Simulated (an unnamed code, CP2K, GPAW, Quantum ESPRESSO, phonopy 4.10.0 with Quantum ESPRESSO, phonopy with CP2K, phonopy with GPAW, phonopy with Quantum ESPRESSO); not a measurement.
# NaCl (Fm-3m): zone-centre modes from displaced atoms

Aim: the zone-centre modes of NaCl (Fm-3m) from the forces on displaced atoms, in more than one program.

Calculated with Quantum ESPRESSO 7.5; DFT PBEsol, plane waves, GBRV ultrasoft pseudopotentials (first level).

The database entry behind the starting cell differs from later determinations by our own check (an axis about 0.4 % short against later determinations), so it need not match the best structure at ambient conditions.

## 1. The structure

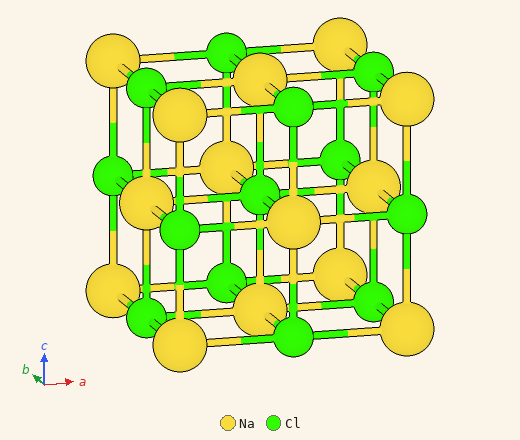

The starting structure, seen slightly off an axis (sodium yellow, chlorine green). This picture shows the conventional cell, with its axes. Some periodic images of atoms are drawn too.

Structure file:

```cif
data_structure
_symmetry_space_group_name_H-M 'P 1'
_symmetry_Int_Tables_number 1
_cell_length_a 3.9739
_cell_length_b 3.9739
_cell_length_c 3.9739
_cell_angle_alpha 60.000
_cell_angle_beta 60.000
_cell_angle_gamma 60.000
_cell_volume 44.38
loop_
_atom_site_label
_atom_site_type_symbol
_atom_site_fract_x
_atom_site_fract_y
_atom_site_fract_z
_atom_site_occupancy
Na1 Na 0.00000 0.00000 0.00000 1
Cl2 Cl 0.50000 0.50000 0.50000 1
```

## 2. A probe with smearing

A cheap run with smearing and empty bands tells whether the crystal has a gap, which sets the smearing width and the k meshes later on.

This step: DFT PBEsol, scalar-relativistic, plane waves, PAW; PAW set soft_1 (unnamed code).

Contents of input.yaml:

```yaml
crystal:
  lattice:
    - [-2.81, 0.0, 2.81]
    - [0.0, 2.81, 2.81]
    - [-2.81, 2.81, 0.0]
  atoms:
    - { symbol: Na, position: [0.0, 0.0, 0.0] }
    - { symbol: Cl, position: [0.5, 0.5, 0.5] }
kpoints:
  mp_grid: { grid: [6, 6, 6] }
hamiltonian:
  xc: pbesol
  pseudopotentials: { kind: paw, paw: { folder: soft_1 }, xc_functional: pbe }
scf:
  occupations: { method: gaussian, width: 0.1 }
output:
  forces: true
  stress: true
  eigenvalues: true
```

The run is started by

```bash
dft run input.yaml --threads 2 --pin off --max-ram 5120MiB --backend cpu --events-out ev --progress --plain --runs-dir out
```

Numbers of over 12 decimals in the logs are rounded to 6 here.

What it wrote:

```text
Engine: dft, aarch64-unknown-linux-gnu
Pseudopotentials: kind: paw
Pseudopotential: Na, paw, valence charge 9, recommended cutoff 420 eV (normal), soft_1/Na.paw
Pseudopotential: Cl, paw, valence charge 7, recommended cutoff 420 eV (normal), soft_1/Cl.paw
Functional definition: PBEsol
  exchange = pbesol_x
  correlation = pbesol_c
Crystal: 2 atoms, lattice volume = 44.376 Å³
Basis set: ecut = 420 eV, 893 PW (Γ), exchange–correlation on 54×54×54 points (8 copies of the dense FFT grid, shifted against one another)
Bands: 12, of which v1, the nominal top of the filled ones, is band 8 counted from 1 (7 counted from 0)
Symmetry: 48 space group operations
Space group: Fm-3m (ITA 225), of the structure as read, at distance tolerance 3.5e-5 Å
k-points: 16 of 216
Non-local potential: Na, projectors of the file, l = 0: 3, l = 1: 2, l = 2: 1
Non-local potential: Cl, projectors of the file, l = 0: 2, l = 1: 2, l = 2: 1
[...]
E_ewald      = -939.485157
  E_core_change = 0.133126  (= ΣΔE_core)
  E_smearing   = -0.000000  (= −TS)
  E_closure    = -0.000000  (closes the sum)
  Σ components = -2540.287407   (vs F -2540.287407, Δ=0.00e0)
--- Forces (eV/Å), atoms counted from 1 ---
  atom   1  Na     0.00000000     0.00000000     0.00000000
  atom   2  Cl    -0.00000000    -0.00000000    -0.00000000
  max |Σ_I F_I| component: 7.69e-30 eV/Å
--- Stress (GPa, compression-positive) ---
       -0.243259      -0.000000       0.000000
        0.000000      -0.243259      -0.000000
       -0.000000       0.000000      -0.243259
  P = ⅓ Tr σ = -0.2433 GPa (-2.433 kbar)
--- Band table (eV; the first three rows and the last of 16) ---
  k-point 0: bands = [... 4 lower, -11.5959, 1.0691, 1.0691, 1.0691, 6.0455, 11.9759, 11.9759, 11.9759]
  k-point 1: bands = [... 4 lower, -11.5115, 0.4404, 0.9970, 0.9970, 6.8743, 11.1932, 12.2617, 12.2617]
  k-point 2: bands = [... 4 lower, -11.3350, -0.5237, 0.8598, 0.8598, 7.9652, 11.0297, 12.0894, 12.0894]
  k-point 15: bands = [... 4 lower, -11.1797, -0.4278, 0.1193, 0.3261, 9.3751, 9.7572, 11.4225, 13.0130]
[key lines of the parts left out:]
SCF converged after 7 iterations
Free energy (F): -2540.287407 eV
Fermi energy:    3.558380 eV
```

Run time: 0.5 s. Hardware: 2 threads of Arm Neoverse V1, shared host; peak memory 0.25 GiB.

Numbers from this step:

```yaml
pressure: -0.2433 GPa
gap_on_the_k_mesh: 4.976 eV
volume_per_atom: 22.19 Å³
```

A gap of 5.0 eV opens on this mesh, so the crystal is taken as an insulator; the start stands at -0.24 GPa.

## 3. The level's own cell, Quantum ESPRESSO PBEsol

A level has its own equilibrium cell, which is sought here; levels that aren't relaxed below take the first one's cell. Plane waves with GBRV ultrasoft potentials: the basis doesn't move with the atoms and converges with the cutoff.

This step: DFT PBEsol, plane waves, GBRV ultrasoft pseudopotentials (Quantum ESPRESSO 7.5).

Contents of relax.py:

```python
import os
import numpy as np
from ase.io import read, write
from ase.calculators.espresso import Espresso, EspressoProfile
from ase.constraints import FixSymmetry
from ase.optimize import BFGS
from ase.filters import FrechetCellFilter

def calculator(label):
    return Espresso(profile=EspressoProfile(command='mpirun -n 2 pw.x -nk 2', pseudo_dir=os.path.abspath('pseudo')), directory=label,
                    pseudopotentials={'Na': 'Na.upf', 'Cl': 'Cl.upf'}, kpts=(6, 6, 6),
                    input_data=dict(ecutwfc=61.0, ecutrho=366.0, occupations='smearing', smearing='gaussian', degauss=0.002, conv_thr=1e-10,
                                    mixing_beta=0.7, electron_maxstep=200, tprnfor=True, tstress=True))

atoms = read('POSCAR')
atoms.set_constraint(FixSymmetry(atoms, symprec=1e-3))
atoms.calc = calculator('relax')
opt = BFGS(FrechetCellFilter(atoms), trajectory='relax.traj')
if not opt.run(fmax=0.002, steps=80):
    raise RuntimeError('relaxation not converged')
print('cell', atoms.cell.cellpar().round(4), 'volume per atom', round(atoms.get_volume() / len(atoms), 4))
```

Contents of POSCAR:

```
Na Cl
 1.0000000000000000
    -2.8100000000000001    0.0000000000000000    2.8100000000000001
     0.0000000000000000    2.8100000000000001    2.8100000000000001
    -2.8100000000000001    2.8100000000000001    0.0000000000000000
 Na  Cl 
   1   1
Direct
 -0.0000000000000000  0.0000000000000000 -0.0000000000000000
  0.5000000000000000  0.5000000000000000  0.5000000000000000
```

The run is started by

```bash
python relax.py
```

What it wrote:

```text
[clock times left out]
Step          Energy          fmax
BFGS:    0    -1750.140044        0.018844
BFGS:    1    -1750.140059        0.017431
BFGS:    2    -1750.140128        0.000243
cell [ 3.9668  3.9668  3.9668 60.     60.     60.    ] volume per atom 22.0688
```

The steps of the relaxation:

| step | energy less that of the first step (eV) | volume (Å³) |
| --- | --- | --- |
| 1 | 0.0000 | 44.38 |
| 2 | 0.0000 | 44.36 |
| 3 | -0.0001 | 44.14 |

| conventional cell, symmetrised | before | after | change |
| --- | --- | --- | --- |
| a (Å) | 5.620 | 5.610 | -0.2 % |
| b (Å) | 5.620 | 5.610 | -0.2 % |
| c (Å) | 5.620 | 5.610 | -0.2 % |
| volume (Å³/atom) | 22.19 | 22.07 | -0.5 % |

The relaxed structure:

```xyz
2
Lattice="-2.8050 0.0000 2.8050 0.0000 2.8050 2.8050 -2.8050 2.8050 0.0000" Properties=species:S:1:pos:R:3 pbc="T T T"
Na    0.0000    0.0000    0.0000
Cl   -2.8050    2.8050    2.8050
```

Numbers from this step:

```
volume per atom : 22.07 Å³
```

The cutoff is raised for this step, since the stress converges more slowly than the forces and a low one would shrink the cell.

## 4. Displaced cells, Quantum ESPRESSO PBEsol (own cell)

At the zone centre all cells move alike, so single atoms of the unit cell are moved, by 0.01 Å along the few directions that symmetry leaves unlike.

Contents of forces.py:

```python
import os
import numpy as np
from ase.io import read, write
from ase.calculators.espresso import Espresso, EspressoProfile
from glob import glob

def calculator(label):
    return Espresso(profile=EspressoProfile(command='mpirun -n 2 pw.x -nk 2', pseudo_dir=os.path.abspath('pseudo')), directory=label,
                    pseudopotentials={'Na': 'Na.upf', 'Cl': 'Cl.upf'}, kpts=(6, 6, 6),
                    input_data=dict(ecutwfc=45.0, ecutrho=270.0, occupations='smearing', smearing='gaussian', degauss=0.002, conv_thr=1e-10,
                                    mixing_beta=0.7, electron_maxstep=200, tprnfor=True, tstress=False))

forces = []
for name in sorted(glob('POSCAR-*')):
    atoms = read(name, format='vasp')
    atoms.calc = calculator(name.replace('POSCAR', 'disp'))
    forces.append(atoms.get_forces())
    print(name, 'energy', round(atoms.get_potential_energy(), 6), 'eV  largest force', round(float(abs(forces[-1]).max()), 5), 'eV/A', flush=True)
np.save('forces.npy', np.array(forces))
```

Contents of POSCAR:

```
Na Cl
 1.0000000000000000
    -2.8049593000000015    0.0000000000000000    2.8049593000000019
     0.0000000000000000    2.8049593000000019    2.8049593000000015
    -2.8049593000000015    2.8049593000000019    0.0000000000000000
 Na  Cl 
   1   1
Direct
  0.0000000000000000  0.0000000000000000 -0.0000000000000000
  0.5000000000000001  0.5000000000000000  0.5000000000000000
```

Contents of displace.py:

```python
import phonopy
from phonopy.interface.calculator import read_crystal_structure, write_supercells_with_displacements

cell, info = read_crystal_structure('POSCAR', interface_mode='vasp')
ph = phonopy.Phonopy(cell, supercell_matrix=[1, 1, 1], primitive_matrix='P')
ph.generate_displacements(distance=0.01)
write_supercells_with_displacements('vasp', ph.supercell, ph.supercells_with_displacements)
ph.save('phonopy_disp.yaml')
print(len(ph.supercells_with_displacements), 'displaced supercells of', len(ph.supercell), 'atoms')
```

The run is started by

```bash
python displace.py
python forces.py
```

What it wrote:

```text
POSCAR-001 energy -1750.136814 eV  largest force 0.0101 eV/A
POSCAR-002 energy -1750.136814 eV  largest force 0.0101 eV/A
```

The largest force component is 0.010 eV/Å. The forces are taken at 45 Ry, well under the cutoff of the relaxation, so they carry a larger basis error.

## 5. From forces to phonons, Quantum ESPRESSO PBEsol (own cell)

Forces over shifts give the constants, symmetry fills in the rest, and the drift of the forces is removed so that the acoustic modes vanish at Γ.

Contents of phonons.py:

```python
import numpy as np
import phonopy

ph = phonopy.load('phonopy_disp.yaml', produce_fc=False, is_nac=False)
f = np.load('forces.npy')
ph.forces = f - f.mean(axis=1, keepdims=True)
ph.produce_force_constants()
ph.symmetrize_force_constants()
ph.run_qpoints([[0, 0, 0]])
print('THz', np.round(ph.qpoints.frequencies[0], 3))
ph.set_irreps([0, 0, 0], degeneracy_tolerance=0.05)
ph.show_irreps()
```

The run is started by

```bash
python phonons.py
```

What it wrote:

```text
THz [-0.     0.     0.     5.002  5.002  5.002]

-------------------------------
  Irreducible representations
-------------------------------
q-point: [0. 0. 0.]
Point group: m-3m
Point group at q-point: m-3m

Original rotation matrices:

     1         2         3         4         5         6
 --------  --------  --------  --------  --------  --------
  1  0  0  -1  0  0   1  1  1  -1 -1 -1   0  1  0   0 -1  0
  0  1  0   0 -1  0   0  0 -1   0  0  1   1  0  0  -1  0  0
  0  0  1   0  0 -1  -1  0  0   1  0  0  -1 -1 -1   1  1  1

     7         8         9        10        11        12
 --------  --------  --------  --------  --------  --------
  0  0 -1   0  0  1   0  0  1   0  0 -1  -1  0  0   1  0  0
  1  1  1  -1 -1 -1  -1 -1 -1   1  1  1   0 -1  0   0  1  0
  0 -1  0   0  1  0   1  0  0  -1  0  0   1  1  1  -1 -1 -1

    13        14        15        16        17        18
 --------  --------  --------  --------  --------  --------
 -1 -1 -1   1  1  1   0 -1  0   0  1  0   0  0  1   0  0 -1
  0  0  1   0  0 -1  -1  0  0   1  0  0   0  1  0   0 -1  0
  0  1  0   0 -1  0   0  0 -1   0  0  1  -1 -1 -1   1  1  1

    19        20        21        22        23        24
 --------  --------  --------  --------  --------  --------
 -1  0  0   1  0  0  -1 -1 -1   1  1  1   0 -1  0   0  1  0
  0  0 -1   0  0  1   1  0  0  -1  0  0   1  1  1  -1 -1 -1
  0 -1  0   0  1  0   0  0  1   0  0 -1  -1  0  0   1  0  0

    25        26        27        28        29        30
 --------  --------  --------  --------  --------  --------
  1  0  0  -1  0  0   1  1  1  -1 -1 -1   0  1  0   0 -1  0
 -1 -1 -1   1  1  1   0 -1  0   0  1  0   0  0  1   0  0 -1
  0  1  0   0 -1  0   0  0 -1   0  0  1   1  0  0  -1  0  0

    31        32        33        34        35        36
 --------  --------  --------  --------  --------  --------
  0  0 -1   0  0  1  -1 -1 -1   1  1  1   0 -1  0   0  1  0
[...]
37        38        39        40        41        42
 --------  --------  --------  --------  --------  --------
[...]
43        44        45        46        47        48
 --------  --------  --------  --------  --------  --------
[...]
Transformation matrix:

-0.500  0.000 -0.500
 0.000  0.500  0.500
 0.500  0.500  0.000

Rotation matrices after transformation matrix:

     E         i        C4        S4       C4^2       sgh
 --------  --------  --------  --------  --------  --------
[...]
C4        S4       C4^2       sgh       C2        sgd
 --------  --------  --------  --------  --------  --------
[...]
C4^2       sgh       C2        sgd       C3        S6
 --------  --------  --------  --------  --------  --------
[...]
C2        sgd       C3        S6        C4        S4
 --------  --------  --------  --------  --------  --------
[...]
C3        S6        C2        sgd       C3        S6
 --------  --------  --------  --------  --------  --------
[...]
C4        S4        C3        S6        C4        S4
 --------  --------  --------  --------  --------  --------
[...]
0  1  0   0 -1  0   0  0  1   0  0 -1   0  0  1   0  0 -1
  1  0  0  -1  0  0   1  0  0  -1  0  0   0 -1  0   0  1  0

    C3        S6        C2        sgd       C3        S6
 --------  --------  --------  --------  --------  --------
  0 -1  0   0  1  0  -1  0  0   1  0  0   0 -1  0   0  1  0
  0  0  1   0  0 -1   0  0  1   0  0 -1   0  0 -1   0  0  1
 -1  0  0   1  0  0   0  1  0   0 -1  0   1  0  0  -1  0  0

    C2        sgd       C3        S6        C4        S4
 --------  --------  --------  --------  --------  --------
 -1  0  0   1  0  0   0  1  0   0 -1  0   1  0  0  -1  0  0
  0  0 -1   0  0  1   0  0 -1   0  0  1   0  0 -1   0  0  1
  0 -1  0   0  1  0  -1  0  0   1  0  0   0  1  0   0 -1  0

Character table:

  1 (  -0.000): T1u
    ( 3,   0.0) ( 3, 180.0) ( 1,   0.0) ( 1, 180.0) ( 1, 180.0) ( 1,   0.0)
    ( 1,   0.0) ( 1, 180.0) ( 1, 180.0) ( 1,   0.0) ( 1, 180.0) ( 1,   0.0)
    ( 1, 180.0) ( 1,   0.0) ( 1, 180.0) ( 1,   0.0) ( 0,   0.0) ( 0,   0.0)
    ( 1, 180.0) ( 1,   0.0) ( 0,   0.0) ( 0,   0.0) ( 1,   0.0) ( 1, 180.0)
    ( 0,   0.0) ( 0,   0.0) ( 1, 180.0) ( 1,   0.0) ( 0,   0.0) ( 0,   0.0)
    ( 1,   0.0) ( 1, 180.0) ( 0,   0.0) ( 0,   0.0) ( 1,   0.0) ( 1, 180.0)
    ( 0,   0.0) ( 0,   0.0) ( 1, 180.0) ( 1,   0.0) ( 0,   0.0) ( 0,   0.0)
    ( 1, 180.0) ( 1,   0.0) ( 0,   0.0) ( 0,   0.0) ( 1,   0.0) ( 1, 180.0)

  4 (   5.002): T1u
    ( 3,   0.0) ( 3, 180.0) ( 1,   0.0) ( 1, 180.0) ( 1, 180.0) ( 1,   0.0)
    ( 1,   0.0) ( 1, 180.0) ( 1, 180.0) ( 1,   0.0) ( 1, 180.0) ( 1,   0.0)
    ( 1, 180.0) ( 1,   0.0) ( 1, 180.0) ( 1,   0.0) ( 0,   0.0) ( 0,   0.0)
    ( 1, 180.0) ( 1,   0.0) ( 0,   0.0) ( 0,   0.0) ( 1,   0.0) ( 1, 180.0)
    ( 0,   0.0) ( 0,   0.0) ( 1, 180.0) ( 1,   0.0) ( 0,   0.0) ( 0,   0.0)
    ( 1,   0.0) ( 1, 180.0) ( 0,   0.0) ( 0,   0.0) ( 1,   0.0) ( 1, 180.0)
    ( 0,   0.0) ( 0,   0.0) ( 1, 180.0) ( 1,   0.0) ( 0,   0.0) ( 0,   0.0)
    ( 1, 180.0) ( 1,   0.0) ( 0,   0.0) ( 0,   0.0) ( 1,   0.0) ( 1, 180.0)
```

Numbers from this step:

```yaml
highest_optical_zone_centre_mode_no_lo_to_term: 166.9 cm⁻¹
lowest_optical_zone_centre_mode: 166.9 cm⁻¹
```

No LO-TO term; unit eigenvectors of the mass-weighted matrix. Modes at Γ, with each element's share of the kinetic energy:

| mode | frequency (cm⁻¹) | symmetry | Na % | Cl % |
| --- | --- | --- | --- | --- |
| 1 | 0.0 | T1u | 39 | 61 |
| 2 | 0.0 | T1u | 39 | 61 |
| 3 | 0.0 | T1u | 39 | 61 |
| 4 | 166.9 | T1u | 61 | 39 |
| 5 | 166.9 | T1u | 61 | 39 |
| 6 | 166.9 | T1u | 61 | 39 |

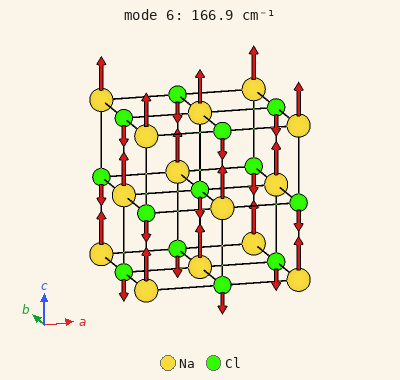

Displacement patterns of mode 6 at Γ; arrows are exaggerated. Some periodic images of atoms are drawn too.

The lowest optical mode at Γ lies at 167 cm⁻¹.

## 6. Displaced cells, GPAW LDA dzp

Atomic orbitals (dzp) on a grid make a smaller and less complete basis than plane waves.

This step: DFT LDA, scalar-relativistic, numerical atomic orbitals (dzp), GPAW PAW setups (GPAW 26.7.0).

Contents of forces.py:

```python
import os
import numpy as np
from ase.io import read, write
from gpaw import GPAW, FermiDirac
from glob import glob
from ase.parallel import parprint, world

def calculator(label):
    return GPAW(mode='lcao', basis='dzp', h=0.14, xc='LDA', kpts={'size': (6, 6, 6), 'gamma': True},
                occupations=FermiDirac(0.01), convergence={'density': 1e-7}, maxiter=200, txt=label + '.txt')

forces = []
for name in sorted(glob('POSCAR-*')):
    atoms = read(name, format='vasp')
    atoms.calc = calculator(name.replace('POSCAR', 'disp'))
    forces.append(atoms.get_forces())
    parprint(name, 'energy', round(atoms.get_potential_energy(), 6), 'eV  largest force', round(float(abs(forces[-1]).max()), 5), 'eV/A', flush=True)
if world.rank == 0:
    np.save('forces.npy', np.array(forces))
```

POSCAR is that of step 4.

displace.py is that of step 4.

The run is started by

```bash
python displace.py
mpirun -n 2 gpaw python forces.py
```

What it wrote:

```text
POSCAR-001 energy -7.225927 eV  largest force 0.01025 eV/A
POSCAR-002 energy -7.225854 eV  largest force 0.02203 eV/A
```

Worked out from the results:

```yaml
net_force_left_over_by_displaced_cell: 2.50e-4, 0.01177 eV/Å
```

The largest force components lie between 0.010 and 0.022 eV/Å. Moving one of two atoms equals moving the other the opposite way, so to first order the two forces should match; they don't, which points to a grid ripple or an electronic state that jumps, and the modes from them can't be trusted. The forces don't sum to zero: up to 0.012 eV/Å is left over, a ripple of the grid that the frequencies inherit.

[end of part 1 of 2]

[Host names and launcher messages were left out of these logs when they were recorded.]

[Logs are printed without paths, hosts, clocks, repeated set-up lines and the standing remarks that a program may print on its own settings, such as how far it seeks lower states.]

[Hosts, paths, dates, database ids (printed as entryN), source tags and the programs' standing remarks are cut or masked in the printed files.]
